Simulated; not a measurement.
# Where V_P puts its levels in the gap of BP (F-43m)

Charge states of V_P in BP (F-43m), set against the band edges. Model: a cell of 54 host atoms with 1 P taken out.

Program: an electronic-structure code. Level of theory: place-levels on r2SCAN runs: charge-transition levels and formation energies with image-charge correction and potential alignment at the atomic sites; PAW set soft_1. Results are calculated unless marked as measured.

## 1. The starting structure

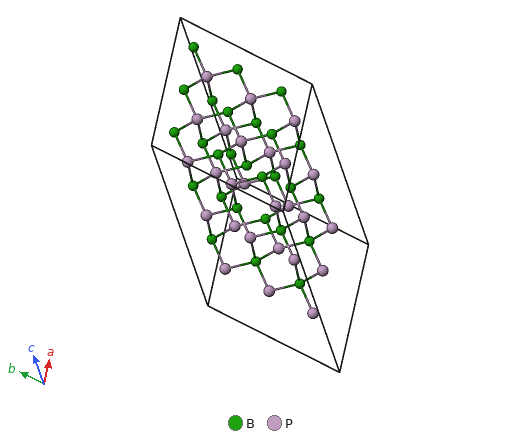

The starting structure, seen from a free direction (boron green, phosphorus pink).

The cell holds 53 atoms: 27 B and 26 P. Cell: a = 9.767 Å, b = 9.767 Å, c = 9.767 Å, α = 60.0°, β = 60.0°, γ = 60.0°. It derives from BP (space group F-43m). Nearest the centre at fractional (0.250, 0.583, 0.583): B34 at 1.99 Å, B16 at 1.99 Å, B28 at 1.99 Å, B32 at 1.99 Å, P15 at 3.26 Å, P11 at 3.26 Å, P27 at 3.26 Å, P21 at 3.26 Å.

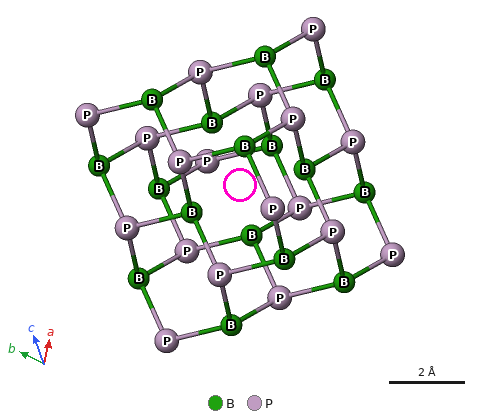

The atoms within 5 Å of the centre. A ring marks the centre wherever it is empty.

Known beforehand: the electronic dielectric constant, 9.31, and the static one, 9.42, computed on the host (DFPT, PBEsol, on the r2SCAN cell), and a cell off the functional's own equilibrium shifts the ionic part.

The relaxed host is scaled by +1.5 % along all axes; the dielectric constants are those of the unstrained host.

The cell's shortest repeat is 9.8 Å.

## 2. Charge states

Levels follow from differences of total energies between charge states, each relaxed by itself.

Each atom starts 0.05 Å or so off its site in a random direction: a symmetric start keeps its symmetry, and would miss off-centre moves and Jahn–Teller distortions. Forces are taken on a 2×2×2 shifted mesh. The cell holds 1 electron more than the neutral one, with a uniform background that keeps it neutral on the whole.

The sampling was tested on the host first: at the k-points planned (1x1x1 shifted 0.25 0.25 0.25) its energy lies 0.146 eV an atom from the dense-mesh value, so the final energies take a denser sampling.

One of the inputs; charge, spin and start change from state to state.

qm1.relax/input.yaml reads:

```yaml
crystal:
  lattice:
    - [0.0, 6.90662457, 6.90662457]
    - [6.90662457, 0.0, 6.90662457]
    - [6.90662457, 6.90662457, 0.0]
  atoms:
    - { symbol: B, position: [0.0, 0.0, 0.0] }
    - { symbol: P, position: [0.25, 0.25, 0.25] }
[... 1 atom line left out ...]
    - { symbol: P, position: [0.25, 0.25, 0.58333333] }
    - { symbol: B, position: [0.0, 0.0, 0.66666667] }
    - { symbol: P, position: [0.25, 0.25, 0.91666667] }
[... 1 atom line left out ...]
    - { symbol: P, position: [0.25, 0.58333333, 0.25] }
[... 2 atom lines left out ...]
    - { symbol: P, position: [0.25, 0.58333333, 0.91666667] }
[... 1 atom line left out ...]
    - { symbol: P, position: [0.25, 0.91666667, 0.25] }
[... 1 atom line left out ...]
    - { symbol: P, position: [0.25, 0.91666667, 0.58333333] }
    - { symbol: B, position: [0.0, 0.66666667, 0.66666667] }
[... 3 atom lines left out ...]
    - { symbol: B, position: [0.33333333, 0.0, 0.33333333] }
    - { symbol: P, position: [0.58333333, 0.25, 0.58333333] }
[... 3 atom lines left out ...]
    - { symbol: P, position: [0.58333333, 0.58333333, 0.25] }
[... 1 atom line left out ...]
    - { symbol: P, position: [0.58333333, 0.58333333, 0.58333333] }
    - { symbol: B, position: [0.33333333, 0.33333333, 0.66666667] }
[... 3 atom lines left out ...]
    - { symbol: B, position: [0.33333333, 0.66666667, 0.33333333] }
[... 1 atom line left out ...]
    - { symbol: B, position: [0.33333333, 0.66666667, 0.66666667] }
[... 10 atom lines left out ...]
    - { symbol: P, position: [0.91666667, 0.58333333, 0.58333333] }
    - { symbol: B, position: [0.66666667, 0.33333333, 0.66666667] }
    - { symbol: P, position: [0.91666667, 0.58333333, 0.91666667] }
[... 2 atom lines left out ...]
    - { symbol: B, position: [0.66666667, 0.66666667, 0.33333333] }
    - { symbol: P, position: [0.91666667, 0.91666667, 0.58333333] }
[... 1 atom line left out ...]
    - { symbol: P, position: [0.91666667, 0.91666667, 0.91666667] }
  host:
    repeats: [3, 3, 3]
    atoms:
      - { symbol: B, position: [0.0, 0.0, 0.0] }
      - { symbol: P, position: [0.75, 0.75, 0.75] }
total_charge: -1
basis:
  ecutwfc: 500
  xc_grid: 2
hamiltonian:
  xc: r2scan
  pseudopotentials: { kind: paw, paw: { folder: soft_1 } }
kpoints:
  mp_grid: { grid: [2, 2, 2], shift: [0.5, 0.5, 0.5] }
scf:
  occupations: { method: fixed }
  max_iter: 60
output:
  forces: true
  charged_corrections:
    epsilon: 9.31
    static_epsilon: 9.42
    defect_position: [0.25, 0.583333, 0.583333]
relax:
  f_tol: 0.02
  max_steps: 80
  random_displacement: { amplitude: 0.05, seed: 4833 }
checkpoint:
  write: "../qm1.relax.run"
  compress: false
  write_wavefunctions: true
  write_every: 100000
```

Command:

```
$ dft run input.yaml --threads 4 --pin off --max-ram 7536MiB --backend cpu --events-out ev --progress --plain --runs-dir out
```

The run of this state that the levels use, under r2SCAN:

qm1.point/input.yaml reads:

```yaml
crystal:
  checkpoint: "../qm1.relax.run"
  host: checkpoint
total_charge: -1
basis:
  ecutwfc: 500
  xc_grid: 2
hamiltonian:
  xc: r2scan
  pseudopotentials: { kind: paw, paw: { folder: soft_1 } }
kpoints:
  mp_grid: { grid: [2, 2, 2], shift: [0.5, 0.5, 0.5] }
scf:
  occupations: { method: fixed }
  max_iter: 60
output:
  forces: true
  eigenvalues: true
  charged_corrections:
    epsilon: 9.31
    static_epsilon: 9.42
    defect_position: [0.25, 0.583333, 0.583333]
  eigenstates: { localisation: true }
  populations: true
  band_densities: [{ bands: [v1, v1] }, { bands: [c1, c1] }]
  write_density: true
  write_potential: true
  volumetric_format: npy
checkpoint:
  read: "../qm1.relax.run"
  write: "../qm1.point.run"
  compress: false
  write_wavefunctions: false
  write_every: 100000
```

Relaxations under r2SCAN at a 2×2×2 shifted mesh; times on 4 threads of Intel Xeon Platinum 8375C at 2.90GHz (Ice Lake), shared host:

```csv
charge,moment (μB),occupations,outcome,steps,largest displacement against the far atoms (Å),time
−1,0,fixed,converged,7,0.23,99 s
0,1,fixed,converged,6,0.21,3.7 min
+1,0,fixed,converged,6,0.25,86 s
+2,1,fixed,converged,22,0.33,11 min
+3,0,fixed,converged,16,0.39,2.8 min
−1,2,fixed,converged,5,0.19,3.8 min
+3,2,fixed,converged,7,0.35,5.6 min
```

Single points under r2SCAN at a 2×2×2 shifted mesh; times on 4 threads of Intel Xeon Platinum 8375C at 2.90GHz (Ice Lake), shared host:

```csv
charge,moment (μB),occupations,outcome,time
−1,0,fixed,converged,19 s
0,1,fixed,converged,38 s
+1,0,fixed,converged,17 s
+2,1,fixed,converged,30 s
+3,0,fixed,converged,14 s
−1,2,fixed,converged,34 s
+3,2,fixed,converged,30 s
```

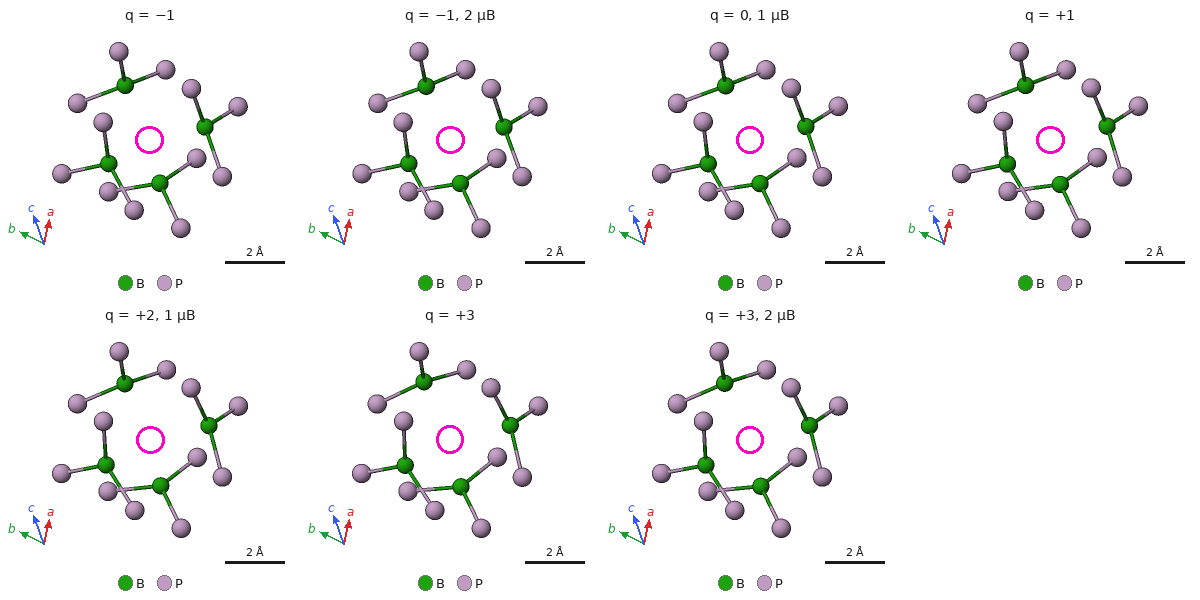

The structures near the centre after relaxation with r2SCAN, by charge. A ring marks the centre wherever it is empty.

Distances (Å) from the ideal centre to the nearest atoms after relaxation with r2SCAN:

```csv
charge,moment (μB),1.,2.,3.,4.,5.,6.
−1,0,B 2.16,B 2.16,B 2.17,B 2.22,P 3.22,P 3.22
−1,2,B 2.11,B 2.18,B 2.18,B 2.19,P 3.22,P 3.22
0,1,B 2.19,B 2.19,B 2.20,B 2.20,P 3.23,P 3.24
+1,0,B 2.22,B 2.23,B 2.24,B 2.24,P 3.24,P 3.24
+2,1,B 2.30,B 2.32,B 2.32,B 2.33,P 3.25,P 3.25
+3,0,B 2.37,B 2.38,B 2.38,B 2.38,P 3.26,P 3.26
+3,2,B 2.32,B 2.34,B 2.34,B 2.35,P 3.26,P 3.26
```

## 3. Levels against the band edges, r2SCAN

A charged cell interacts with its images and the background, and its potential has another zero than the host's. place-levels removes the first by a point-charge model, screened by the static dielectric constant since the ions have relaxed around the charge, and the second by comparing potentials at atoms far from the defect.

The host is a run of the defect-free crystal in the same cutoffs, grids and k-points, so that basis and sampling errors cancel in part in the differences. The host is run in a cell of 2 atoms on a matching mesh. Its band edges are searched through the zone by a band path, so the gap is smaller than, or equal to, that on the mesh. Chemical potentials are energies per atom of P (black phosphorus), run with the same functional and cutoff.

levels.point.yaml reads:

```yaml
host:
  run: host.point.run
states: [qm1.point.run, q0_M1.point.run, qp1.point.run, qp2_M1.point.run, qp3.point.run, qm1_M2.point.run, qp3_M2.point.run]
geometry_from:
  qm1.point.run: qm1.relax.run
  q0_M1.point.run: q0_M1.relax.run
  qp1.point.run: qp1.relax.run
  qp2_M1.point.run: qp2_M1.relax.run
  qp3.point.run: qp3.relax.run
  qm1_M2.point.run: qm1_M2.relax.run
  qp3_M2.point.run: qp3_M2.relax.run
  host.point.run: host.relax.run
chemical_potentials:
  P:
    energy: -759.166194
    dataset: "<sha256 of the dataset>"
epsilon: 9.31
static_epsilon: 9.42
vertical:
  - { from: qm1.point.run, to: qm1.point_neutral.run }
  - { from: qp1.point.run, to: qp1.point_neutral.run }
  - { from: qp2_M1.point.run, to: qp2_M1.point_neutral.run }
  - { from: qp3.point.run, to: qp3.point_neutral.run }
  - { from: qm1_M2.point.run, to: qm1_M2.point_neutral.run }
  - { from: qp3_M2.point.run, to: qp3_M2.point_neutral.run }
```

Command:

```
$ dft place-levels levels.point.yaml -- --threads 4 --pin off --max-ram 7536MiB
```

Numbers of over 12 decimals in the logs are rounded to 6 here.

Log:

```text
[... repeated set-up lines and file paths are left out, and long positions are rounded to six places ...]
(+3/+2) 0.000 eV above the valence edge (-1.134 eV without the band-filling correction), 1.469 eV under the conduction edge; not on the lower envelope
(+2/+1) 0.144 eV beneath the valence edge (-0.634 eV without the band-filling correction), in the valence band; not on the lower envelope
(+1/0) 0.679 eV above the valence edge, 0.789 eV under the conduction edge
(0/-1) 1.465 eV above the valence edge, 0.004 eV under the conduction edge
(+3/+1) 0.072 eV beneath the valence edge (-0.884 eV without the band-filling correction), in the valence band: charges between them are lowest nowhere
formation energy of charge +3: +5.264 eV with the Fermi level at the valence edge
formation energy of charge +2: +5.264 eV with the Fermi level at the valence edge
formation energy of charge +1: +5.120 eV with the Fermi level at the valence edge
formation energy of charge 0: +5.799 eV with the Fermi level at the valence edge
formation energy of charge -1: +7.264 eV with the Fermi level at the valence edge
vertical -1 to 0: no energy, since no alignment is typed
  the change from vertical[0].from (qm1.point.run) to vertical[0].to (qm1.point_neutral.run): by its potential at epsilon 9.31 it stands at 0.286 0.619 0.618, with an rms radius of about 2.4 Å (1.4 1.4 1.4 Å across the planes of the cell's vectors); [...]
vertical +1 to 0: no energy, since no alignment is typed
  the change from vertical[1].from (qp1.point.run) to vertical[1].to (qp1.point_neutral.run): by its potential at epsilon 9.31 it stands at 0.288 0.622 0.621, with an rms radius of about 2.2 Å (1.3 1.3 1.3 Å across the planes of the cell's vectors); [...]
vertical +2 to 0: no energy, since no alignment is typed
[...]
of states[2] (qp1.point.run): its alignment with the host at atomic sites is doubtful: the mean over the far sites moves by -0.1879 eV from their farther parts to their nearer, more than 0.05 eV. [...]
  of states[1] (q0_M1.point.run): its alignment with the host at atomic sites is doubtful: the mean over the far sites moves by -0.0755 eV from their farther parts to their nearer, more than 0.05 eV. [...]
  of states[6] (qp3_M2.point.run): it parts from the run at its places by a charge that spreads by about 1.8 Å along one vector (1.4 Å or more is wide), by its potential at epsilon 9.31, taken for that of held ions (one typed too small widens it), where the [...]
  of states[5] (qm1_M2.point.run): it parts from the run at its places by a charge that spreads by about 1.6 Å along one vector (1.4 Å or more is wide), by its potential at epsilon 9.31, taken for that of held ions (one typed too small widens it), where the [...]
  of vertical[0].to (qm1.point_neutral.run): stability_check_not_made
  of vertical[1].to (qp1.point_neutral.run): stability_check_not_made
  of vertical[2].from (qp2_M1.point.run): stability_check_not_made; [...]
  of vertical[2].to (qp2_M1.point_neutral.run): stability_check_not_made
  of vertical[3].from (qp3.point.run): it parts from the run at its places by a charge that spreads by about 1.5 Å along one vector (1.4 Å or more is wide), by its potential at epsilon 9.31, taken for that of held ions (one typed too small widens it), where [...]
  of vertical[3].to (qp3.point_neutral.run): stability_check_not_made
  of vertical[4].from (qm1_M2.point.run): stability_check_not_made; [...]
  of vertical[4].to (qm1_M2.point_neutral.run): stability_check_not_made
  of vertical[5].from (qp3_M2.point.run): its moments are held at its close (magnetization.spin_locking), by a field of 0.154 eV a Bohr magneton, and its energy and levels are of the state that this holds: a run that lets them go can end lower; [...]
  of vertical[5].to (qp3_M2.point_neutral.run): stability_check_not_made
```

The job ended after 0.75 s (4 threads of Intel Xeon Platinum 8375C at 2.90GHz (Ice Lake), shared host).

Levels between the charges placed, in eV above the valence top:

```csv
,gap (eV),(+3/+2),(+2/+1),(+1/0),(0/−1)
r2SCAN,1.47,0.00,-0.14,0.68,1.46
```

Corrections by state:

```csv
charge,moment (μB),image terms and alignment (eV),band filling (eV),ε used,"over the lowest of its charge, as the program ranks them, band filling apart (eV)"
+3,0.0,0.490,-1.623,9.42,0.000
+2,1.0,-0.053,-0.490,9.42,0.000
+1,0.0,-0.215,-,9.42,0.000
0,1.0,0.000,-,-,0.000
−1,0.0,0.617,-,9.42,0.000
+3,2.0,0.366,-,9.42,0.257
−1,2.0,0.598,-,9.42,0.008
```

The charged structures listed were also run neutral, and place-levels reads from each pair, by the potential or the spins, how wide the charge is by which they differ; that can be the carrier of either run.

```csv
charge,rms radius (Å),spread where it is widest against the cell (Å),wide from (Å),reading
+3,2.5,1.49,1.38,wide
+2,2.5,1.44,1.38,wide
+1,2.2,1.28,1.38,narrow
−1,2.4,1.38,1.38,narrow
```

The neutral runs of these pairs need not share the spin of the lowest neutral state, and very wide values only mean spread over the cell.

From the program's caveats on the states, each cut to its opening words:

- charge +3: it parts from the run at its places by a charge that spreads by about 1.5 Å along one vector (1.4 Å or more is wide), by its potential at epsilon 9.31, taken [...]
- charge +3: a band-filling correction moves a carrier to the host's band edge, which changes its energy by -1.623 eV
- charge +3: its alignment with the host at atomic sites is doubtful: the mean over the far sites moves by -0.2477 eV from their farther parts to their nearer, more than [...]
- charge +2 (1 μB): it parts from the run at its places by a charge that spreads by about 1.4 Å along one vector (1.4 Å or more is wide), by its potential at epsilon 9.31, taken [...]
- charge +2 (1 μB): a band-filling correction moves a carrier to the host's band edge, which changes its energy by -0.490 eV
- charge +2 (1 μB): its alignment with the host at atomic sites is doubtful: the mean over the far sites moves by -0.2194 eV from their farther parts to their nearer, more than [...]
- charge +2 (1 μB), 0 (1 μB), +3 (2 μB), −1 (2 μB): flagged: stability check not made
- charge +1: its alignment with the host at atomic sites is doubtful: the mean over the far sites moves by -0.1879 eV from their farther parts to their nearer, more than [...]
- charge 0 (1 μB): its alignment with the host at atomic sites is doubtful: the mean over the far sites moves by -0.0755 eV from their farther parts to their nearer, more than [...]
- charge +3 (2 μB): it parts from the run at its places by a charge that spreads by about 1.8 Å along one vector (1.4 Å or more is wide), by its potential at epsilon 9.31, taken [...]
- charge +3 (2 μB): its alignment with the host at atomic sites is doubtful: the mean over the far sites moves by -0.1736 eV from their farther parts to their nearer, more than [...]
- charge +3 (2 μB): its moments are held at its close (magnetization.spin_locking), by a field of 0.154 eV a Bohr magneton, and its energy and levels are of the state that this [...]
- charge +3 (2 μB): filled levels lie above empty ones at the fixed electron count
- charge −1 (2 μB): it parts from the run at its places by a charge that spreads by about 1.6 Å along one vector (1.4 Å or more is wide), by its potential at epsilon 9.31, taken [...]

Chemical potentials of the elements' reference phases, run alike. Formation energies (elemental references), with the Fermi level at the valence top and at the conduction bottom (gap 1.47 eV):

```csv
charge,at valence top (eV),at conduction bottom (eV),correction included (eV)
+3,5.26,9.67,-1.13
+2,5.26,8.20,-0.54
+1,5.12,6.59,-0.22
0,5.80,5.80,0.00
−1,7.26,5.80,0.62
```

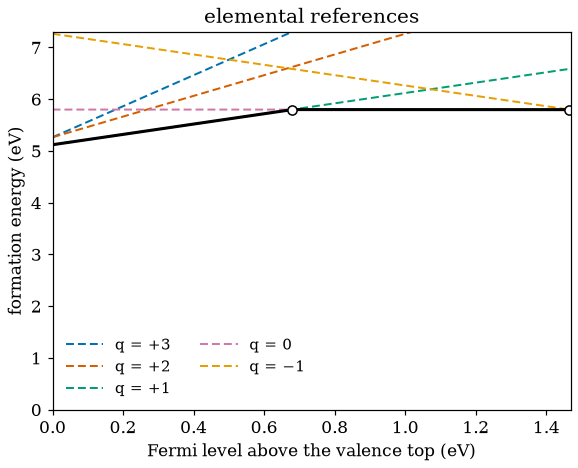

Formation energy against Fermi level; the thick line follows the lowest charge state and circles mark the transition levels.

## 4. Results

```yaml
gap_of_the_host: 1.47 eV (r2SCAN)
level_plus_3_plus_2: 0.00 eV above the valence top, not a change between lowest states (-1.13 eV above the valence top without the band-filling term)
level_plus_2_plus_1: 0.14 eV below the valence top, not a change between lowest states (-0.63 eV above the valence top without the band-filling term)
level_plus_1_over_0: 0.68 eV above the valence top
level_0_minus_1: 1.46 eV above the valence top, at the conduction bottom
lowest_of_the_charges_placed_just_above_the_valence_top_0p02_ev: +1
lowest_of_the_charges_placed_just_below_the_conduction_bottom_0p02_ev: 0
lowest_formation_energy_at_mid_gap_of_the_charges_run_elemental_references: 5.80 eV
```

**Reading.** Of the charges placed (−1, 0, +1, +2 and +3), the lowest changes at 0.68 eV (+1/0) above the valence top, in a gap of 1.47 eV. (0/−1) lies 0.00 eV from a band edge, less than the doubt on such levels. States placed: +3 at 0 μB and 2 μB; +2 at 1 μB; +1 at 0 μB; 0 at 1 μB; −1 at 0 μB and 2 μB. Other spin states or structures, where not listed, weren't placed. The program finds carriers beyond a band edge of the host and adds a band-filling term at charge +2 (-0.49 eV) and +3 (-1.62 eV); steps to such a charge show no bound level, and a defect level inside a band would be read the same way. The program doubts the alignment of potentials for at least one state, a sign that the cell is small. Limits: r2SCAN makes the gap too small and tends to spread out bound carriers.

[Logs are printed without paths, hosts, clocks, repeated set-up lines and the standing remarks that a program may print on its own settings, such as how far it seeks lower states.]

[Hosts, paths, dates, database ids (printed as entryN), source tags and the programs' standing remarks are cut or masked in the printed files.]

[Where a table of states has a column of steps, it counts the stored structures, which are thinned; the runs took as many ionic steps or more.]

[A defect's name tells the site on which it was built; relaxed atoms can leave that site.]

[For some hosts the program warned that the k-mesh of the response run may be too coarse for force constants and the static dielectric constant; such warnings are not shown here.]
